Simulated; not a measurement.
# How phonons limit the conductivity of TlBi₂

TlBi₂, hexagonal, space group P6/mmm (No. 191), a = 5.627 Å and c = 3.345 Å. Computed with PBEsol: phonons by linear response on 3 × 3 × 4 wavevectors and couplings interpolated to a 12 × 12 × 16 mesh, at the computed lattice constants.

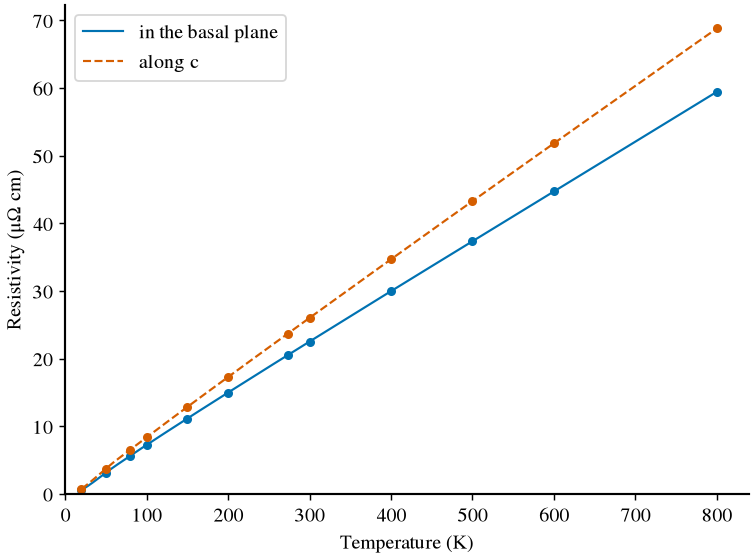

At 300 K scattering by phonons gives 22.5 μΩ cm in the basal plane and 26.0 μΩ cm along c. Above room temperature the resistivity in the basal plane rises as T to the power 0.99, in proportion to T, as the number of phonons does. Between the two finest meshes of electron states the mean over directions at 300 K still changes by 4 %. Impurities, defects and surfaces, which add to the resistivity of a real sample, are left out.

Spin–orbit coupling is left out; with Bi and Tl in the crystal it can change these values noticeably.

Cost of the run (DFPT phonons and electron-phonon coupling, PBEsol, TlBi2, 3 atoms, k-mesh 9×9×12, cutoff 420 eV, q-mesh 3×3×4, dense mesh 12×12×16): 71 s of wall time on 1 × NVIDIA GB200 (shared by up to 2 runs) with 16 threads of Arm Neoverse V2, shared host.
